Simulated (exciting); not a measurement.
# The Na K edge of Na₂S from the Bethe–Salpeter equation

Na₂S, cubic, space group Fm3̄m (No. 225); a = 6.547 Å. The absorbing Na atom has four S at 2.83 Å and six Na at 3.27 Å as nearest neighbours. The Na K edge comes from the Bethe–Salpeter equation on PBEsol bands in exciting, an all-electron program, with 26 empty bands on 4 × 4 × 4 k-points and a Lorentzian half width of 0.45 eV. One curve leaves out the interaction between the excited electron and the core hole.

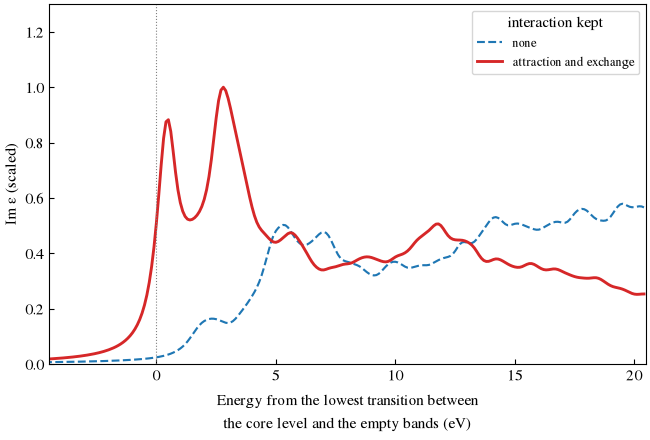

Of the absorption drawn, the part below 3 eV rises from 4 to 26 %: the attraction between the electron and the hole moves weight down. The first bright line lies within 0.1 eV of the plot's zero. On 64 k-points such energies aren't converged. Fine structure above the first lines is partly a ripple of the mesh. Absolute edge energies aren't given, since Kohn–Sham levels miss them by far.

Values given without a source come from calculations.

Wall times in the study that this comes from, which may hold more runs than are used here (exciting, PBEsol, LAPW, Na2S, 3 atoms, k-mesh 4×4×4), on shared hosts:

| run | empty bands | hardware | runs | wall time |
| --- | --- | --- | --- | --- |
| SCF | – | 2 MPI ranks of Intel Xeon at 2.70GHz | 2 | 30 to 38 s each |
| core-level BSE | 26 | 2 MPI ranks of Intel Xeon at 2.70GHz | 1 | 31 min |
| independent-particle core spectrum, from stored matrix elements | 26 | 2 threads of Intel Xeon at 2.70GHz | 1 | 1.5 s |

Each time is that of one step. Some steps read the files of earlier runs, which need not all be listed here.
